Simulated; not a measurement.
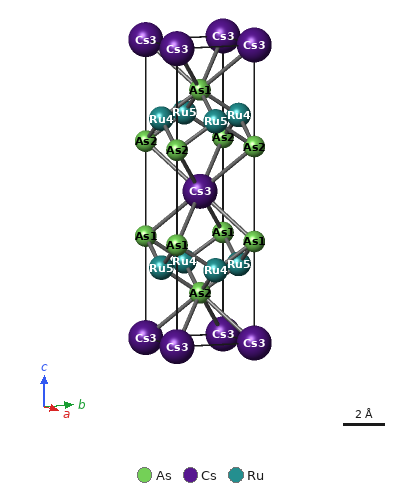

The structure as given in the input (ball-and-stick view of the cell 2 times as large as that of the calculation, set on its symmetry axes, seen slightly off an axis; atoms are numbered from 1 in the order of the input). An atom can appear more than once, as a periodic image.

Density-of-states calculation, with input and output: CsRu2As2 (part 1 of 2)

System: CsRu2As2 (I4/mmm, 5 atoms in the cell).
Method: DFT r2SCANh, scalar-relativistic, plane waves, PAW, no spin polarisation.

The structure derives from a Materials Project entry. Figures and captions count atoms from 1; the log counts them from 0 in places.

**Input file**
```yaml
crystal:
  lattice:
    - [-2.0400781329, 2.0400781329, 7.3425267415]
    - [2.0400781329, -2.0400781329, 7.3425267415]
    - [2.0400781329, 2.0400781329, -7.3425267415]
  atoms:
    - { symbol: As, position: [0.3406474602, 0.3406474602, 0.0] }
    - { symbol: As, position: [0.6593525398, 0.6593525398, 0.0] }
    - { symbol: Cs, position: [0.0, 0.0, 0.0] }
    - { symbol: Ru, position: [0.75, 0.25, 0.5] }
    - { symbol: Ru, position: [0.25, 0.75, 0.5] }
basis:
  ecutwfc: 500
  ecutrho_ratio: 4
kpoints:
  mp_grid: { grid: [6, 6, 6] }
hamiltonian:
  xc: r2scanh
scf:
  occupations: { method: gaussian, width: 0.05 }
  n_extra_bands: 15
output:
  forces: true
  stress: true
  eigenvalues: true
  populations: true
  dos: { projected: true, de: 0.02 }
  write_density: true
  write_potential: true
  elf: true
  volumetric_format: npy
```

Launch command:
```bash
dft run input.yaml --threads 4 --pin off --max-ram 8192MiB --backend cpu --events-out ev --progress --plain --runs-dir out
```

**Output**
```
Warning: output.stress: scf.convergence.dr2_threshold = 1e-7 eV (the SCF's general default) is looser than the 5e-10 eV advised for a printed stress (1e-10 eV for each atom of the cell: 5). What an SCF threshold leaves in a stress goes as its square root, and in the free energy as the threshold itself, and one threshold admits the most on a small cell: of the crystals measured, under no hybrid functional and no lock of the moments, on runs that ended without the residual-converged pass, on stresses that held no estimate of that error, the worst erred by over 100 MPa in a component at 1e-7 eV an atom and by under 5 at 1e-10. Set scf.convergence.dr2_threshold to 5e-10 eV or tighter. The threshold is an SCF's pass mark: one that does not reach it within its budget of iterations ends unconverged, or closes short of it on a stop that the run arms, and scf.convergence.dr2_threshold's page says what that costs each kind of run
Warning: output.stress: scf.exx.energy_threshold = 1e-6 eV is looser than the 5e-8 eV advised for a stress under a hybrid functional (1e-8 eV for each atom of the cell: 5). Every SCF of the exchange loop can meet its threshold on dr2 while the loop round them stops early: no threshold on dr2 bounds what that leaves in the stress. Set scf.exx.energy_threshold to 5e-8 eV or tighter. The threshold is the loop's pass mark: a loop that does not reach it within its budget of cycles ends unconverged, and scf.exx.energy_threshold's page has the law
basis.fft_grid_basis auto: the FFT boxes are laid along the combinations [[1, -1, 0], [0, 1, 0], [1, 0, 1]] of the cell's own vectors, 5.770, 7.889 and 4.080 Å long. The dense box has 45×60×30 points. Along the cell's own vectors, as sized, it would have 60×60×60, 2.67 times as many. Of the 16 symmetry operations that the crystal satisfies within crystal.symmetry.tolerance (time reversal apart; of a slab, those that keep its plane) the dense box along the cell's own vectors carries 16, and the one as laid loses 14 of those. basis.fft_grid_basis: typed keeps the cell's own vectors: state it where this run's energies or levels are differenced outside the engine with another run's, or held beside a run that keeps those vectors. Those combinations have planes normal to reciprocal vector 3, as the cell's own vectors have. Each planar average written beside output.write_density, output.write_potential has a row for each plane of the box: 30. The volumetric files lie along those combinations, not along the cell's own vectors: a cube or XSF file states them, and fields.json those of NumPy files.
scf.n_extra_bands = 15 over 36 filled bands (N_el = 71.0): the run solves 51 bands
Engine: dft, aarch64-unknown-linux-gnu
Pseudopotentials: kind: paw
Pseudopotential: As, paw, valence charge 15, recommended cutoff 500 eV (meta_gga), As.paw
Pseudopotential: Cs, paw, valence charge 9, recommended cutoff 500 eV (meta_gga), Cs.paw
Pseudopotential: Ru, paw, valence charge 16, recommended cutoff 500 eV (meta_gga), Ru.paw
Functional definition: r2SCANh
  parameter a = 0.1
  parameter k0 = 0.174
  parameter k1 = 0.065
  parameter a1 = 4.9479
  exchange = (1 - a)*r2scan_x(k0 = k0, k1 = k1, a1 = a1) + a*exact_x
  correlation = r2scan_c
Crystal: 5 atoms, lattice volume = 122.236 Å³
Basis set: ecut = 500 eV, 3163 PW (Γ), FFT grids on a1−a2, a2, a1+a3, exchange–correlation on 180×240×120 points (64 copies of the dense FFT grid, shifted against one another)
Bands: 51, of which v1, the nominal top of the filled ones, is band 36 counted from 1 (35 counted from 0)
Symmetry: 16 space group operations
Space group: I4/mmm (ITA 139), of the structure as read, at distance tolerance 5.0e-5 Å
k-points: 30 of 216
Non-local potential: As, projectors of the file, l = 0: 2, l = 1: 2, l = 2: 3, l = 3: 1
Non-local potential: Cs, projectors of the file, l = 0: 3, l = 1: 2, l = 2: 2, l = 3: 2
Non-local potential: Ru, projectors of the file, l = 0: 3, l = 1: 2, l = 2: 2, l = 3: 1
PAW form: soft (Blöchl's): semilocal exchange-correlation on the pseudo side does not see the compensation charge
PAW frozen core: As, regenerated for the run's functional, and the local potential with it (the file was generated under x = pbe(κ = 0.804, μ = 0.2195149727645171), c = pbe(β = 0.06672455060314922))
PAW frozen core: Cs, regenerated for the run's functional, and the local potential with it (the file was generated under x = pbe(κ = 0.804, μ = 0.2195149727645171), c = pbe(β = 0.06672455060314922))
PAW frozen core: Ru, regenerated for the run's functional, and the local potential with it (the file was generated under x = pbe(κ = 0.804, μ = 0.2195149727645171), c = pbe(β = 0.06672455060314922))
PAW one-centre angular grid: As, 590 points (default); XC on 160 Gauss nodes
PAW one-centre angular grid: Cs, 302 points (default); XC on 160 Gauss nodes
PAW one-centre angular grid: Ru, 590 points (default); XC on 160 Gauss nodes
Initial density: superposition of atomic densities (neutral atoms: chi_scale 0, normalization atom), corrected by the library's trained network
Initial wavefunctions: pseudopotential atomic-orbital guess
Functional: x = r2scan, c = r2scan; τ floored in thin density (d = 2e-4 eV/Å³), warm-up for x = 0.9 r2scan + 0.1 exact, c = r2scan; τ floored in thin density (d = 2e-4 eV/Å³)
SCF iter   1: F=—  HF=-27198.935180 eV  |F-HF|=—  |Δ(HF+E_count)|=         —  Δρ=8.85e-3  dr2=1.43e-1  dr2_τ=2.81e-2  ethr=1.77e-3  ⟨swp⟩=12.9  Hψ=7225  notcnv=1
preconditioner: auto → Kerker (q_TF=auto, 2.492 Å⁻¹)  [metal: Δε(μ)=0.029 eV  Ē_g=10.662 eV  σ=0.050 eV  W_gap=0.32  n_scr=32 (ndim 8)  ℏωp=19.3 eV  f_vac=0.038  D(μ)=4.33/eV (n_scr^D=32)]
iter 2 solved again at ethr=1.96e-5 eV; its pass at ethr=2.02e-4 eV (dr2=1.39e-2 eV) is discarded
SCF iter   2: F=—  HF=-27198.940317 eV  |F-HF|=—  |Δ(HF+E_count)|=   5.14e-3  Δρ=3.43e-3  dr2=1.39e-2  dr2_τ=4.70e-3  ethr=1.96e-5  ⟨swp⟩=3.4  Hψ=6658  notcnv=0  defer=11
preconditioner: auto → none  [insulator: Δε(μ)=0.054 eV  Ē_g=10.664 eV  σ=0.050 eV  W_gap=0.55  n_scr=32 (ndim 8)  ℏωp=19.3 eV  f_vac=0.039  D(μ)=4.43/eV (n_scr^D=32)]
SCF iter   3: F=—  HF=-27198.939330 eV  |F-HF|=—  |Δ(HF+E_count)|=   9.87e-4  Δρ=1.79e-3  dr2=4.40e-3  dr2_τ=3.08e-4  ethr=1.95e-5  ⟨swp⟩=4.7  Hψ=3550  notcnv=0  defer=3
SCF iter   4: F=—  HF=-27198.939702 eV  |F-HF|=—  |Δ(HF+E_count)|=   3.72e-4  Δρ=8.93e-4  dr2=1.48e-3  dr2_τ=9.38e-5  ethr=6.20e-6  ⟨swp⟩=3.1  Hψ=2751  notcnv=0  defer=3
SCF iter   5: F=—  HF=-27198.939656 eV  |F-HF|=—  |Δ(HF+E_count)|=   4.54e-5  Δρ=4.40e-4  dr2=2.33e-4  dr2_τ=8.61e-6  ethr=2.09e-6  ⟨swp⟩=2.0  Hψ=2624  notcnv=0
SCF iter   6: F=—  HF=-27198.939677 eV  |F-HF|=—  |Δ(HF+E_count)|=   2.04e-5  Δρ=1.60e-4  dr2=3.48e-5  dr2_τ=1.24e-6  ethr=3.29e-7  ⟨swp⟩=3.4  Hψ=2703  notcnv=0
SCF iter   7: F=—  HF=-27198.939683 eV  |F-HF|=—  |Δ(HF+E_count)|=   5.90e-6  Δρ=3.25e-5  dr2=1.19e-6  dr2_τ=4.93e-8  ethr=4.90e-8  ⟨swp⟩=3.8  Hψ=2829  notcnv=0
SCF iter   8: F=—  HF=-27198.939683 eV  |F-HF|=—  |Δ(HF+E_count)|=   7.84e-7  Δρ=7.98e-6  dr2=1.23e-7  dr2_τ=1.63e-8  ethr=1.68e-9  ⟨swp⟩=4.0  Hψ=4107  notcnv=0
SCF iter   9: F=—  HF=-27198.939683 eV  |F-HF|=—  |Δ(HF+E_count)|=   6.90e-8  Δρ=2.23e-6  dr2=3.33e-9  dr2_τ=4.97e-10  ethr=1.73e-10  ⟨swp⟩=3.0  Hψ=3222  notcnv=0
SCF iter  10: F=-27198.939683 eV  HF=-27198.939683 eV  |F-HF|=2.98e-10  |Δ(HF+E_count)|=   4.75e-9  Δρ=5.25e-7  dr2=2.10e-10  dr2_τ=2.65e-11  ethr=4.69e-12  ⟨swp⟩=4.0  Hψ=3683  notcnv=0
SCF 1 converged in 10 iterations: F = -27198.939683 eV  dr2 = 2.10e-10
  greatest PAW one-centre occupation: 0.999 electrons in one spin orbital (limit 2), on the As atom at site 1 (counted from 0), in its partial waves of l = 2
Initial density: handed on by an earlier stage of this run
Initial wavefunctions: those handed on with the density
Functional: x = 0.9 r2scan + 0.1 exact, c = r2scan; τ floored in thin density (d = 2e-4 eV/Å³)
Frozen-core exchange: fock
iter 1 solved again at ethr=1.18e-5 eV; its pass at ethr=1.00e-1 eV (dr2=8.41e-3 eV) is discarded
SCF iter   1: F=—  HF=-27196.994757 eV  |F-HF|=—  |Δ(HF+E_count)|=         —  Δρ=3.23e-3  dr2=9.42e-3  dr2_τ=3.81e-4  ethr=1.18e-5  ⟨swp⟩=5.7  Hψ=8019  notcnv=0
preconditioner: auto → none  [insulator: Δε(μ)=0.128 eV  Ē_g=11.411 eV  σ=0.050 eV  W_gap=0.91  n_scr=32 (ndim 8)  ℏωp=19.3 eV  f_vac=0.037  D(μ)=0.94/eV (n_scr^D=2)]
SCF iter   2: F=—  HF=-27196.996455 eV  |F-HF|=—  |Δ(HF+E_count)|=   1.70e-3  Δρ=1.84e-3  dr2=5.63e-3  dr2_τ=3.29e-4  ethr=1.18e-5  ⟨swp⟩=3.2  Hψ=2722  notcnv=0  defer=1
SCF iter   3: F=—  HF=-27196.997147 eV  |F-HF|=—  |Δ(HF+E_count)|=   6.92e-4  Δρ=1.77e-3  dr2=8.59e-3  dr2_τ=4.64e-4  ethr=7.75e-6  ⟨swp⟩=3.0  Hψ=3245  notcnv=0
SCF iter   4: F=—  HF=-27196.995616 eV  |F-HF|=—  |Δ(HF+E_count)|=   1.53e-3  Δρ=3.25e-4  dr2=6.87e-5  dr2_τ=2.57e-6  ethr=7.75e-6  ⟨swp⟩=3.0  Hψ=2718  notcnv=0
SCF iter   5: F=—  HF=-27196.995663 eV  |F-HF|=—  |Δ(HF+E_count)|=   4.72e-5  Δρ=1.08e-4  dr2=9.92e-6  dr2_τ=4.49e-7  ethr=6.86e-8  ⟨swp⟩=4.1  Hψ=3981  notcnv=0
SCF iter   6: F=—  HF=-27196.995670 eV  |F-HF|=—  |Δ(HF+E_count)|=   6.72e-6  Δρ=4.58e-5  dr2=1.94e-6  dr2_τ=8.84e-8  ethr=8.50e-9  ⟨swp⟩=4.1  Hψ=3677  notcnv=0  defer=22
SCF iter   7: F=-27196.995672 eV  HF=-27196.995672 eV  |F-HF|=7.28e-10  |Δ(HF+E_count)|=   2.62e-6  Δρ=1.52e-5  dr2=3.14e-7  dr2_τ=9.07e-9  ethr=1.05e-9  ⟨swp⟩=4.7  Hψ=4140  notcnv=0  defer=8
SCF 2 stopped early in 7 iterations: F = -27196.995672 eV  dr2 = 3.14e-7
  Residual-converged pass: ⟨swp⟩=3.8  Hψ=3214  notcnv=0  max |occ|·‖R‖ = 6.5e-6 eV (tolerance 6.7e-6 eV)  dr2=3.14e-7  dr2_τ=9.11e-9  dr2_onsite=1.28e-8  max |Δocc| = 1.0e-10
hybrid outer 1: dexx = +4.077e-3 eV, tail = 2.90e-6 eV
Frozen-core exchange: fock
SCF iter   1: F=—  HF=-27196.995692 eV  |F-HF|=—  |Δ(HF+E_count)|=         —  Δρ=1.21e-5  dr2=3.10e-7  dr2_τ=4.75e-8  ethr=2.04e-8  ⟨swp⟩=7.4  Hψ=3782  notcnv=0
preconditioner: auto → none  [insulator: Δε(μ)=0.183 eV  Ē_g=11.405 eV  σ=0.050 eV  W_gap=0.90  n_scr=32 (ndim 8)  ℏωp=19.3 eV  f_vac=0.037  D(μ)=0.56/eV (n_scr^D=2)]
SCF iter   2: F=—  HF=-27196.995693 eV  |F-HF|=—  |Δ(HF+E_count)|=   2.92e-7  Δρ=1.46e-5  dr2=5.33e-7  dr2_τ=3.44e-8  ethr=3.34e-10  ⟨swp⟩=4.3  Hψ=3454  notcnv=0  defer=4
SCF iter   3: F=—  HF=-27196.995693 eV  |F-HF|=—  |Δ(HF+E_count)|=   1.75e-8  Δρ=6.71e-6  dr2=1.06e-7  dr2_τ=5.90e-9  ethr=3.34e-10  ⟨swp⟩=3.5  Hψ=2919  notcnv=0  defer=5
SCF iter   4: F=—  HF=-27196.995693 eV  |F-HF|=—  |Δ(HF+E_count)|=   8.91e-9  Δρ=3.01e-6  dr2=8.15e-9  dr2_τ=2.42e-10  ethr=1.34e-10  ⟨swp⟩=2.9  Hψ=2630  notcnv=0  defer=12
SCF iter   5: F=-27196.995693 eV  HF=-27196.995693 eV  |F-HF|=2.00e-10  |Δ(HF+E_count)|=   2.50e-9  Δρ=8.40e-7  dr2=3.08e-10  dr2_τ=3.62e-11  ethr=9.50e-12  ⟨swp⟩=3.7  Hψ=3394  notcnv=0  defer=17
SCF 3 converged in 5 iterations: F = -27196.995693 eV  dr2 = 3.08e-10
  Residual-converged pass: ⟨swp⟩=4.0  Hψ=3716  notcnv=0  max |occ|·‖R‖ = 2.7e-7 eV (tolerance 2.7e-7 eV)  dr2=3.14e-10  dr2_τ=3.82e-11  dr2_onsite=1.67e-10  max |Δocc| = 2.5e-12
```

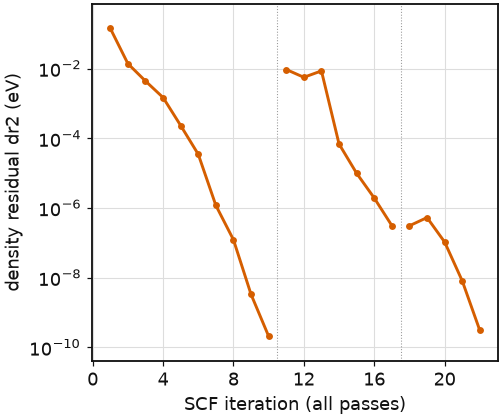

Convergence of the self-consistent field: density residual dr2 against the SCF iteration. The run starts with a semilocal functional; after that each stretch between dotted lines is one SCF of the hybrid functional between two exact rebuilds of the exchange operator by the outer loop. Early passes are stopped at a loose threshold. The passes take 10, 7 and 5 iterations.

```
hybrid outer 2: dexx = +5.764e-7 eV, tail = 1.36e-9 eV, Δε = 2.78e-3 eV (about 7.41e-5 eV left of the loop's levels), ΔF = 3.28e-4 eV/Å (tail 7.77e-5)
hybrid SCF converged: 2 outer / 12 inner (+10 warm-up), last move |dexx| = 5.76e-7 eV, tail = 1.36e-9 eV
Stability not checked: this state was not tested for a lower state beside it, because the functional holds exact exchange (a hybrid, or Hartree-Fock), whose exchange loop this test does not read (fock_operator; see scf.lower_state_search)
Free energy (F): -27196.995693 eV
Frozen-core exchange: fock
Harris-Foulkes:  -27196.995693 eV  (|F-HF|=2.00e-10)
Internal energy: -27196.994998 eV  (E = F + TS)
E sigma→0 (E₀):  -27196.995346 eV
Entropy (-TS):   -0.000694 eV (-0.139 meV/atom)
Fermi energy:    10.584326 eV
--- Per-component energies (eV) ---
  E_band       = -1046.207809
  E_kinetic    = 1381.668194
  E_local      = -11362.961793  (includes V_loc(G=0)·N_el)
  E_nonlocal   = -620.594141
  E_hartree    = 5228.132222
  E_xc         = -618.707469
  E_vxc        = -760.686447  (∫ρ·V_xc dr)
  E_exx        = -110.968776  (= α·E_x^exact, valence–valence)
  E_paw        = -15697.607664  (= ΣΔE_a)
  E_vpaw       = 35.840847  (= ΣTr[D̂ρ^β])
  E_aug_tail   = 0.000159  (compensation charges beyond the density's cutoff)
  E_vtau       = 46.197435  (kinetic-family band-sum trace: ∫τ·v_τ [+ j·A + Jᵃ·Aᵃ] dr)
  E_ewald      = -5391.884780
  E_core_change = -4.070951  (= ΣΔE_core)
  E_smearing   = -0.000694  (= −TS)
  E_closure    = -0.000000  (closes the sum)
  Σ components = -27196.995693   (vs F -27196.995693, Δ=0.00e0)
```

The r2SCANh single point behind this (5 atoms in its input) needed 3.5 min (wall time) on 4 threads of Arm Neoverse V2, with a peak memory of 6.5 GiB. The host was shared with other jobs. The program was a development build.
